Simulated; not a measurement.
# The crystal structure of SiS₂

SiS₂, orthorhombic, space group Ibam (No. 72); a = 5.990 Å, b = 9.430 Å and c = 5.543 Å. Cell and atoms were relaxed with PBEsol.

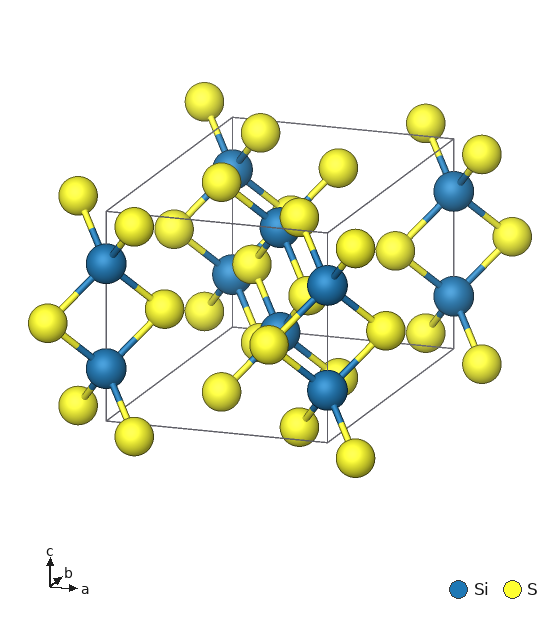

The frame is the conventional cell. Atoms beyond the cell are drawn where they complete the neighbours of those inside.

**By how many S atoms is Si surrounded, and in which shape?** Four S, at the corners of a distorted tetrahedron, 2.14 Å away.

**And seen from S: to which atoms is it bound?** To two Si.

**Which formula do these two numbers give?** Each Si has 4 bonds to S and each S has 2 to Si, so there are 4/2 = 2 S for each Si: SiS₂.

Run time: 82 s on 3 threads of Intel Xeon at 2.30GHz, shared host (cell relaxation, PBEsol, SiS2, 6 atoms, k-mesh 6×6×6, cutoff 707.5 eV).
